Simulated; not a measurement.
## The substitutional impurity Ge_Si in SiC (P6_3mc) at charge 0

How does the lattice of SiC (P6_3mc) respond to Ge_Si at charge 0, and which states lie at the filling edge? The model is a cell of 108 host atoms with 1 Si taken out and 1 Ge put in.

Program: an electronic-structure code. Level of theory: plane-wave PAW DFT, r2SCAN; relaxation and single points of a defect supercell. Results are calculated unless marked as measured.

### 1. Starting point

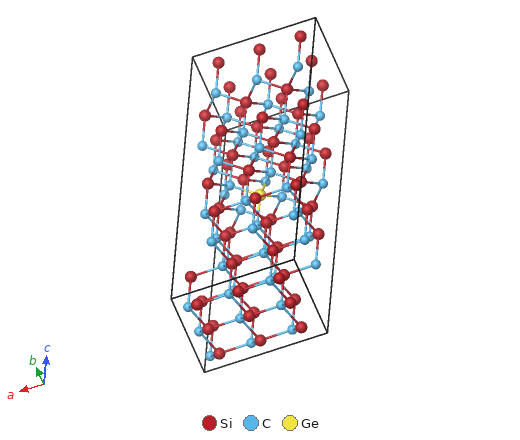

The starting structure, seen from a free direction (silicon red, carbon blue, germanium yellow). Some periodic images of atoms are drawn too.

The cell holds 108 atoms: 53 Si, 54 C and 1 Ge. Its edges and angles: a = 9.236 Å, b = 9.236 Å, c = 15.108 Å, α = 90.0°, β = 90.0°, γ = 120.0°. It derives from SiC (space group P6_3mc). Nearest the centre at fractional (0.667, 0.667, 0.500): Ge101 at 0.00 Å, C71 at 1.89 Å, C107 at 1.89 Å, C59 at 1.89 Å, C104 at 1.89 Å, Si77 at 3.08 Å, Si53 at 3.08 Å, Si5 at 3.08 Å.

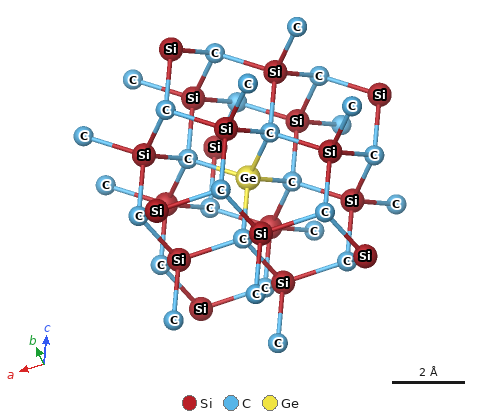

The atoms within 5 Å of the centre.

The host's dielectric constants go in as inputs: (7.09, 7.09, 7.35) for the electrons alone, (10.43, 10.43, 10.95) with the ions, computed on the host (DFPT, PBEsol, on the r2SCAN cell), and a cell off the functional's own equilibrium shifts the ionic part.

The cell's shortest repeat is 9.2 Å.

### 2. Relaxing the atoms, r2SCAN

Each atom starts 0.05 Å or so off its site in a random direction: a symmetric start keeps its symmetry, and would miss off-centre moves and Jahn–Teller distortions. Forces are taken at one point at (¼, ¼, ¼).

q0.relax/input.yaml

```yaml
crystal:
  lattice:
    - [9.23599493, 0.0, 0.0]
    - [-4.61799746, 7.99860624, 0.0]
    - [0.0, 0.0, 15.1078644]
  atoms:
    - { symbol: Si, position: [0.11111111, 0.22222222, 0.8329854] }
    - { symbol: Si, position: [0.22222222, 0.11111111, 0.3329854] }
[... 2 atom lines left out ...]
    - { symbol: Si, position: [0.0, 0.0, 0.49972248] }
[... 2 atom lines left out ...]
    - { symbol: C, position: [0.0, 0.0, 0.37436694] }
[... 2 atom lines left out ...]
    - { symbol: C, position: [0.22222222, 0.11111111, 0.54152848] }
[... 2 atom lines left out ...]
    - { symbol: Si, position: [0.22222222, 0.44444444, 0.3329854] }
    - { symbol: Si, position: [0.22222222, 0.44444444, 0.66650102] }
[... 7 atom lines left out ...]
    - { symbol: C, position: [0.22222222, 0.44444444, 0.54152848] }
[... 5 atom lines left out ...]
    - { symbol: Si, position: [0.0, 0.66666667, 0.49972248] }
[... 2 atom lines left out ...]
    - { symbol: C, position: [0.0, 0.66666667, 0.37436694] }
    - { symbol: C, position: [0.11111111, 0.88888889, 0.70799668] }
[... 1 atom line left out ...]
    - { symbol: C, position: [0.22222222, 0.77777778, 0.54152848] }
[... 5 atom lines left out ...]
    - { symbol: Si, position: [0.33333333, 0.0, 0.49972248] }
[... 3 atom lines left out ...]
    - { symbol: C, position: [0.44444444, 0.22222222, 0.70799668] }
[... 1 atom line left out ...]
    - { symbol: C, position: [0.55555556, 0.11111111, 0.54152848] }
[... 2 atom lines left out ...]
    - { symbol: Si, position: [0.55555556, 0.44444444, 0.3329854] }
    - { symbol: Si, position: [0.55555556, 0.44444444, 0.66650102] }
[... 1 atom line left out ...]
    - { symbol: Si, position: [0.33333333, 0.33333333, 0.49972248] }
[... 2 atom lines left out ...]
    - { symbol: C, position: [0.33333333, 0.33333333, 0.37436694] }
    - { symbol: C, position: [0.44444444, 0.55555556, 0.70799668] }
    - { symbol: C, position: [0.55555556, 0.44444444, 0.20799668] }
    - { symbol: C, position: [0.55555556, 0.44444444, 0.54152848] }
[... 2 atom lines left out ...]
    - { symbol: Si, position: [0.55555556, 0.77777778, 0.3329854] }
    - { symbol: Si, position: [0.55555556, 0.77777778, 0.66650102] }
[... 1 atom line left out ...]
    - { symbol: Si, position: [0.33333333, 0.66666667, 0.49972248] }
[... 2 atom lines left out ...]
    - { symbol: C, position: [0.33333333, 0.66666667, 0.37436694] }
    - { symbol: C, position: [0.44444444, 0.88888889, 0.70799668] }
    - { symbol: C, position: [0.55555556, 0.77777778, 0.20799668] }
    - { symbol: C, position: [0.55555556, 0.77777778, 0.54152848] }
[... 2 atom lines left out ...]
    - { symbol: Si, position: [0.88888889, 0.11111111, 0.3329854] }
    - { symbol: Si, position: [0.88888889, 0.11111111, 0.66650102] }
[... 1 atom line left out ...]
    - { symbol: Si, position: [0.66666667, 0.0, 0.49972248] }
[... 2 atom lines left out ...]
    - { symbol: C, position: [0.66666667, 0.0, 0.37436694] }
[... 2 atom lines left out ...]
    - { symbol: C, position: [0.88888889, 0.11111111, 0.54152848] }
[... 2 atom lines left out ...]
    - { symbol: Si, position: [0.88888889, 0.44444444, 0.3329854] }
    - { symbol: Si, position: [0.88888889, 0.44444444, 0.66650102] }
[... 1 atom line left out ...]
    - { symbol: Si, position: [0.66666667, 0.33333333, 0.49972248] }
[... 2 atom lines left out ...]
    - { symbol: C, position: [0.66666667, 0.33333333, 0.37436694] }
    - { symbol: C, position: [0.77777778, 0.55555556, 0.70799668] }
[... 1 atom line left out ...]
    - { symbol: C, position: [0.88888889, 0.44444444, 0.54152848] }
[... 2 atom lines left out ...]
    - { symbol: Si, position: [0.88888889, 0.77777778, 0.3329854] }
    - { symbol: Si, position: [0.88888889, 0.77777778, 0.66650102] }
[... 1 atom line left out ...]
    - { symbol: Ge, position: [0.66666667, 0.66666667, 0.49972248] }
[... 2 atom lines left out ...]
    - { symbol: C, position: [0.66666667, 0.66666667, 0.37436694] }
    - { symbol: C, position: [0.77777778, 0.88888889, 0.70799668] }
    - { symbol: C, position: [0.88888889, 0.77777778, 0.20799668] }
    - { symbol: C, position: [0.88888889, 0.77777778, 0.54152848] }
    - { symbol: C, position: [0.77777778, 0.88888889, 0.04152848] }
  host:
    repeats: [3, 3, 1]
    atoms:
      - { symbol: Si, position: [0.33333333, 0.66666667, 0.8329854] }
      - { symbol: Si, position: [0.66666667, 0.33333333, 0.3329854] }
      # ... 10 more atoms of the perfect host
basis:
  ecutwfc: 500
  xc_grid: 2
hamiltonian:
  xc: r2scan
  pseudopotentials: { kind: paw, paw: { folder: soft_1 } }
kpoints:
  mp_grid: { grid: [1, 1, 1], shift: [0.25, 0.25, 0.25] }
scf:
  occupations: { method: fixed }
  max_iter: 60
output:
  forces: true
  charged_corrections:
    epsilon: [7.09, 7.09, 7.35]
    static_epsilon: [10.43, 10.43, 10.95]
    defect_position: [0.666667, 0.666667, 0.499722]
relax:
  f_tol: 0.02
  max_steps: 80
  random_displacement: { amplitude: 0.05, seed: 9775 }
checkpoint:
  write: "../q0.relax.run"
  compress: false
  write_wavefunctions: true
  write_every: 100000
```

Launch:

```sh
$ dft run input.yaml --threads 4 --pin off --max-ram 15073MiB --backend cpu --events-out ev --progress --plain --runs-dir out
```

Numbers of over 12 decimals in the logs are rounded to 6 here.

What it wrote:

```text
[... repeated set-up lines and file paths are left out, and long positions are rounded to six places ...]
Engine: dft, aarch64-unknown-linux-gnu
Pseudopotentials: kind: paw
Pseudopotential: Si, paw, valence charge 4, recommended cutoff 500 eV (meta_gga), soft_1/Si.paw
Pseudopotential: C, paw, valence charge 4, recommended cutoff 500 eV (meta_gga), soft_1/C.paw
Pseudopotential: Ge, paw, valence charge 14, recommended cutoff 500 eV (meta_gga), soft_1/Ge.paw
Functional definition: r2SCAN
  parameter k0 = 0.174
  parameter k1 = 0.065
  parameter a1 = 4.9479
  exchange = r2scan_x(k0 = k0, k1 = k1, a1 = a1)
  correlation = r2scan_c
Crystal: 108 atoms, lattice volume = 1116.095 Å³
Basis set: ecut = 500 eV, 28399 PW (Γ), exchange–correlation on 144×144×240 points (8 copies of the dense FFT grid, shifted against one another)
Bands: 329, of which v1, the nominal top of the filled ones, is band 221 counted from 1 (220 counted from 0)
Symmetry: 1 space group operations
k-points: 1
Non-local potential: Si, projectors of the file, l = 0: 2, l = 1: 2, l = 2: 1
Non-local potential: C, projectors of the file, l = 0: 2, l = 1: 2, l = 2: 1
Non-local potential: Ge, projectors of the file, l = 0: 2, l = 1: 2, l = 2: 3, l = 3: 1
PAW form: soft (Blöchl's): semilocal exchange-correlation on the pseudo side does not see the compensation charge
PAW frozen core: Si, regenerated for the run's functional (the file was generated under x = pbe(κ = 0.804, μ = 0.219515), c = pbe(β = 0.066725))
PAW frozen core: C, regenerated for the run's functional (the file was generated under x = pbe(κ = 0.804, μ = 0.219515), c = pbe(β = 0.066725))
PAW frozen core: Ge, regenerated for the run's functional (the file was generated under x = pbe(κ = 0.804, μ = 0.219515), c = pbe(β = 0.066725))
PAW one-centre angular grid: Si, 302 points (default); XC on 160 Gauss nodes
PAW one-centre angular grid: C, 302 points (default); XC on 219 of its mesh's 2255 points in the sphere
PAW one-centre angular grid: Ge, 590 points (default); XC on 160 Gauss nodes
Initial density: superposition of atomic densities (chi_scale 0.1, normalization cell, long waves kept (reshape's long-wave potential 0.04 eV rms))
Initial wavefunctions: pseudopotential atomic-orbital guess
Functional: x = r2scan, c = r2scan; τ floored in thin density (d = 2e-4 eV/Å³)
SCF iter   1: F=—  HF=-51853.404755 eV  |F-HF|=—  |Δ(HF+E_count)|=         —  Δρ=1.33e-1  dr2=2.41e2  dr2_τ=2.77e1  ethr=3.10e-3  ⟨swp⟩=5.0  Hψ=1124  notcnv=0  defer=104
preconditioner: auto → Resta (q_TF=auto, 2.338 Å⁻¹)  ε∞=3.8  [insulator: Δε(μ)=4.400 eV  Ē_g=14.075 eV  n_scr=244 (ndim 8)  ℏωp=23.4 eV  f_vac=0.000  ε∞_Penn≈3.8]
SCF iter   2: F=—  HF=-51792.961467 eV  |F-HF|=—  |Δ(HF+E_count)|=    6.04e1  Δρ=4.88e-2  dr2=2.48e1  dr2_τ=2.76e0  ethr=3.10e-3  ⟨swp⟩=3.0  Hψ=682  notcnv=0  defer=104
SCF iter   3: F=—  HF=-51794.593633 eV  |F-HF|=—  |Δ(HF+E_count)|=    1.63e0  Δρ=1.87e-2  dr2=2.57e0  dr2_τ=8.49e-2  ethr=3.10e-3  ⟨swp⟩=2.0  Hψ=430  notcnv=0  defer=104
SCF iter   4: F=—  HF=-51795.075722 eV  |F-HF|=—  |Δ(HF+E_count)|=   4.82e-1  Δρ=1.69e-3  dr2=2.16e-2  dr2_τ=2.48e-3  ethr=5.81e-4  ⟨swp⟩=3.0  Hψ=444  notcnv=0  defer=106
SCF iter   5: F=—  HF=-51795.079127 eV  |F-HF|=—  |Δ(HF+E_count)|=   3.41e-3  Δρ=4.58e-4  dr2=2.03e-3  dr2_τ=1.43e-4  ethr=4.88e-6  ⟨swp⟩=2.0  Hψ=449  notcnv=0  defer=106
SCF iter   6: F=—  HF=-51795.078363 eV  |F-HF|=—  |Δ(HF+E_count)|=   7.64e-4  Δρ=1.44e-4  dr2=2.27e-4  dr2_τ=9.35e-6  ethr=4.59e-7  ⟨swp⟩=2.0  Hψ=552  notcnv=0  defer=106
SCF iter   7: F=—  HF=-51795.078298 eV  |F-HF|=—  |Δ(HF+E_count)|=   6.47e-5  Δρ=4.47e-5  dr2=1.99e-5  dr2_τ=1.64e-6  ethr=5.13e-8  ⟨swp⟩=2.0  Hψ=446  notcnv=0  defer=106
SCF iter   8: F=-51795.078304 eV  HF=-51795.078303 eV  |F-HF|=3.67e-7  |Δ(HF+E_count)|=   4.94e-6  Δρ=1.28e-5  dr2=1.58e-6  dr2_τ=1.98e-7  ethr=2.26e-9  ⟨swp⟩=4.0  Hψ=937  notcnv=0
SCF 1 converged in 8 iterations: F = -51795.078304 eV  dr2 = 1.58e-6
  greatest PAW one-centre occupation: 0.998 electrons in one spin orbital (limit 2), on the Ge atom at site 100 (counted from 0), in its partial waves of l = 2
relax step   1: F+E_penalty+E_count = -51795.07830378 eV  Δ(F+E_penalty+E_count) = +0.000e0 eV  max|allowed force component| = 3.209e0 eV/Å  Δτ_max = 0.0000 Å  (8 SCF iters, dr2 threshold 1.00e-5 eV, accepted)
[... the SCF cycles and remarks between the steps are left out from here to the last step ...]
relax step   2: F+E_penalty+E_count = -51797.82812310 eV  Δ(F+E_penalty+E_count) = -2.750e0 eV  max|allowed force component| = 1.394e0 eV/Å  Δτ_max = 0.0838 Å  (6 SCF iters, dr2 threshold 1.00e-4 eV, accepted)
relax step   3: F+E_penalty+E_count = -51798.73852324 eV  Δ(F+E_penalty+E_count) = -9.104e-1 eV  max|allowed force component| = 6.774e-2 eV/Å  Δτ_max = 0.0451 Å  (5 SCF iters, dr2 threshold 1.00e-4 eV, accepted)
relax step   4: F+E_penalty+E_count = -51798.73619115 eV  Δ(F+E_penalty+E_count) = +2.332e-3 eV  max|allowed force component| = 1.846e-1 eV/Å  Δτ_max = 0.0198 Å  (6 SCF iters, rejected (line search))
relax step   5: F+E_penalty+E_count = -51798.74125557 eV  Δ(F+E_penalty+E_count) = -2.732e-3 eV  max|allowed force component| = 2.020e-2 eV/Å  Δτ_max = 0.0040 Å  (6 SCF iters, accepted)
SCF iter   1: F=—  HF=-51798.741758 eV  |F-HF|=—  |Δ(HF+E_count)|=         —  Δρ=5.48e-5  dr2=3.03e-5  dr2_τ=2.47e-5  ethr=8.43e-8  ⟨swp⟩=4.0  Hψ=620  notcnv=0  defer=106
SCF iter   2: F=—  HF=-51798.741307 eV  |F-HF|=—  |Δ(HF+E_count)|=   4.50e-4  Δρ=2.93e-5  dr2=8.10e-6  dr2_τ=6.73e-8  ethr=6.84e-9  ⟨swp⟩=2.0  Hψ=447  notcnv=0  defer=105
SCF iter   3: F=—  HF=-51798.741306 eV  |F-HF|=—  |Δ(HF+E_count)|=   1.29e-6  Δρ=4.66e-6  dr2=2.01e-7  dr2_τ=1.76e-8  ethr=1.83e-9  ⟨swp⟩=2.0  Hψ=446  notcnv=0  defer=105
SCF iter   4: F=-51798.741306 eV  HF=-51798.741306 eV  |F-HF|=1.27e-9  |Δ(HF+E_count)|=   4.79e-8  Δρ=1.34e-6  dr2=1.60e-8  dr2_τ=1.12e-9  ethr=2.26e-11  ⟨swp⟩=4.0  Hψ=937  notcnv=0
SCF 6 converged in 4 iterations: F = -51798.741306 eV  dr2 = 1.60e-8
relax step   6: F+E_penalty+E_count = -51798.74130593 eV  Δ(F+E_penalty+E_count) = -5.037e-5 eV  max|allowed force component| = 3.986e-3 eV/Å  Δτ_max = 0.0008 Å  (4 SCF iters, accepted)
NSCF: frozen V_eff on 1 k-points
the band table was solved once a step of the walk had ended and its energy, with any forces and stress, was formed, with the checks that follow a solve (1780 applications of the Hamiltonian). They found nothing against the state; [...]
iter 1 solved again at ethr=3.63e-12 eV; its pass at ethr=3.10e-3 eV (dr2=1.61e-8 eV) is discarded
SCF iter   1: F=—  HF=-51798.741306 eV  |F-HF|=—  |Δ(HF+E_count)|=         —  Δρ=1.34e-6  dr2=1.60e-8  dr2_τ=1.11e-9  ethr=3.63e-12  ⟨swp⟩=1.0  Hψ=915  notcnv=0
SCF iter   2: F=-51798.741306 eV  HF=-51798.741306 eV  |F-HF|=2.20e-9  |Δ(HF+E_count)|=   2.40e-9  Δρ=7.83e-7  dr2=5.41e-9  dr2_τ=1.29e-10  ethr=3.63e-12  ⟨swp⟩=3.0  Hψ=775  notcnv=0
SCF 7 converged in 2 iterations: F = -51798.741306 eV  dr2 = 5.41e-9
NSCF: frozen V_eff on 1 k-points
the band table was solved once a step of the walk had ended and its energy, with any forces and stress, was formed, with the checks that follow a solve (1056 applications of the Hamiltonian). They found nothing against the state; [...]
SCF converged after 2 iterations
Free energy (F): -51798.741306 eV
Harris-Foulkes:  -51798.741306 eV  (|F-HF|=2.20e-9)
Internal energy: -51798.741306 eV  (E = F + TS)
E sigma→0 (E₀):  -51798.741306 eV
Fermi energy:    9.186166 eV
--- Per-component energies (eV) ---
  E_band       = 1242.534313
  E_kinetic    = 7263.375919
  E_local      = -7980.496078  (includes V_loc(G=0)·N_el)
  E_nonlocal   = 2580.770152
  E_hartree    = 3137.406903
  E_xc         = -5492.221319
  E_vxc        = -6380.843327  (∫ρ·V_xc dr)
  E_paw        = -34986.159655  (= ΣΔE_a)
  E_vpaw       = -812.392686  (= ΣTr[D̂ρ^β])
  E_aug_tail   = 0.000777  (compensation charges beyond the density's cutoff)
  E_vtau       = 297.305664  (kinetic-family band-sum trace: ∫τ·v_τ [+ j·A + Jᵃ·Aᵃ] dr)
  E_ewald      = -16314.943500
  E_core_change = -6.474505  (= ΣΔE_core)
  E_smearing   = -0.000000  (= −TS)
  E_closure    = 0.000000  (closes the sum)
  Σ components = -51798.741306   (vs F -51798.741306, Δ=0.00e0)
--- Forces (eV/Å), atoms counted from 1 ---
  atom   1  Si     0.00064633    -0.00041639    -0.00014784
  atom   2  Si     0.00003050    -0.00092041    -0.00037587
  [... 2 atoms left out ...]
  atom   5  Si    -0.00007299     0.00248442    -0.00109774
  [... 23 atoms left out ...]
  atom  29  Si     0.00271748    -0.00018440    -0.00149358
  [... 23 atoms left out ...]
  atom  53  Si    -0.00109365     0.00107001    -0.00112041
  [... 5 atoms left out ...]
  atom  59  C      0.00114126     0.00024651    -0.00068443
  [... 5 atoms left out ...]
  atom  65  Si     0.00143034    -0.00001747    -0.00087627
  [... 5 atoms left out ...]
  atom  71  C     -0.00222537     0.00147009     0.00132981
  [... 5 atoms left out ...]
  atom  77  Si    -0.00035577    -0.00136143    -0.00139465
  [... 23 atoms left out ...]
  atom 101  Ge     0.00062922     0.00047409     0.00064210
  [... 2 atoms left out ...]
  atom 104  C      0.00216263    -0.00012522    -0.00262042
  [... 2 atoms left out ...]
  atom 107  C     -0.00394886    -0.00346251    -0.00310324
  [... 1 atom left out ...]
  max |Σ_I F_I| component: 7.42e-2 eV/Å
--- Band table (eV) ---
  k-point 0: bands = ["-14.9359", "-14.9326", "-14.9265", "-14.8583", [... 321 left out ...] "18.1412", "18.1735", "18.2007", "18.2217"]
--- Relaxed structure (6 steps of the walk, 5 accepted, 0 SCFs on fresh bases) ---
  F+E_penalty+E_count = -51798.74130593 eV   max|allowed force component| = 3.986e-3 eV/Å
  atoms:
    - { symbol: Si, position: [0.111620, 0.221404, 0.832790] }
    - { symbol: Si, position: [0.221886, 0.111127, 0.332702] }
    [... 2 atoms left out ...]
    - { symbol: Si, position: [0.000979, 0.001030, 0.499596] }
    [... 23 atoms left out ...]
    - { symbol: Si, position: [0.001151, 0.667240, 0.499624] }
    [... 23 atoms left out ...]
    - { symbol: Si, position: [0.332068, 0.332113, 0.499592] }
    [... 5 atoms left out ...]
    - { symbol: C, position: [0.551200, 0.436457, 0.542906] }
    [... 5 atoms left out ...]
    - { symbol: Si, position: [0.332220, 0.667060, 0.499654] }
    [... 5 atoms left out ...]
    - { symbol: C, position: [0.551861, 0.781257, 0.542956] }
    [... 5 atoms left out ...]
    - { symbol: Si, position: [0.666038, 0.000875, 0.499656] }
    [... 23 atoms left out ...]
    - { symbol: Ge, position: [0.666605, 0.666533, 0.499572] }
    [... 2 atoms left out ...]
    - { symbol: C, position: [0.666101, 0.666885, 0.369882] }
    [... 2 atoms left out ...]
    - { symbol: C, position: [0.896706, 0.781951, 0.542930] }
    [... 1 atom left out ...]
```

Wall time 3.2 min (4 threads of Arm Neoverse V1, shared host); peak memory 3.1 GiB; 12 min of CPU time.

Relaxation path:

| step | energy less that of the first step (eV) | largest force component (eV/Å) |
| --- | --- | --- |
| 1 | 0.0000 | 3.2088 |
| 2 | -2.7498 | 1.3940 |
| 3 | -3.6602 | 0.0677 |
| 4 | -3.6579 | 0.1846 |
| 5 | -3.6630 | 0.0202 |
| 6 | -3.6630 | 0.0040 |

Relaxation step 4 was tried and not accepted.

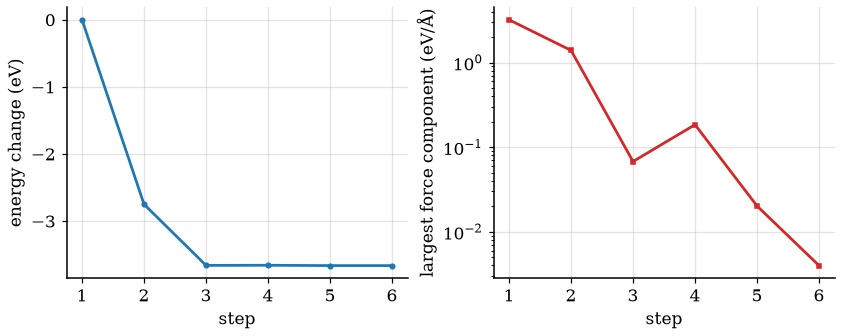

Energy and largest force along the relaxation.

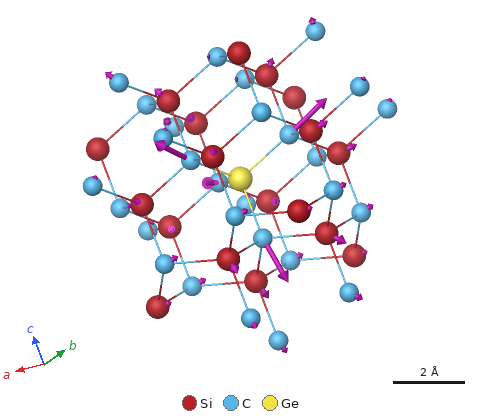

Displacements in the relaxation from the typed sites near the centre, exaggerated, the mean shift taken out; the longest in the cell stands for 0.07 Å.

The atoms that moved most (Å, from the sites as typed, ahead of the random displacement, the mean shift of all atoms taken out):

| atom | dx | dy | dz | length |
| --- | --- | --- | --- | --- |
| C107 | 0.050 | 0.036 | 0.023 | 0.066 |
| C104 | -0.009 | 0.005 | -0.066 | 0.066 |
| C71 | -0.053 | 0.031 | 0.024 | 0.066 |
| C59 | -0.006 | -0.061 | 0.023 | 0.065 |
| Si62 | -0.012 | 0.007 | -0.016 | 0.021 |
| Si50 | -0.006 | -0.003 | -0.016 | 0.018 |
| Si98 | 0.000 | 0.007 | -0.016 | 0.017 |
| Si77 | -0.012 | 0.010 | 0.001 | 0.016 |

The largest force component ends at 0.0040 eV/Å, within the tolerance of 0.02 eV/Å. The energy fell by 3.66 eV, counted from the randomly displaced start.

Neighbours of Ge101 at the end:

| atom | distance (Å) |
| --- | --- |
| C71 | 1.949 |
| C59 | 1.953 |
| C107 | 1.954 |
| C104 | 1.959 |
| Si29 | 3.087 |
| Si89 | 3.087 |
| Si5 | 3.089 |
| Si53 | 3.089 |
| Si77 | 3.091 |
| Si65 | 3.091 |
| Si63 | 3.095 |
| Si98 | 3.099 |
| Si99 | 3.099 |
| Si50 | 3.099 |
| Si51 | 3.100 |
| Si62 | 3.102 |

[end of part 1 of 2]

[Logs are printed without paths, hosts, clocks, repeated set-up lines and the standing remarks that a program may print on its own settings, such as how far it seeks lower states.]

[Hosts, paths, dates, database ids (printed as entryN), source tags and the programs' standing remarks are cut or masked in the printed files.]

[A defect's name tells the site on which it was built; relaxed atoms can leave that site.]

[For some hosts the program warned that the k-mesh of the response run may be too coarse for force constants and the static dielectric constant; such warnings are not shown here.]
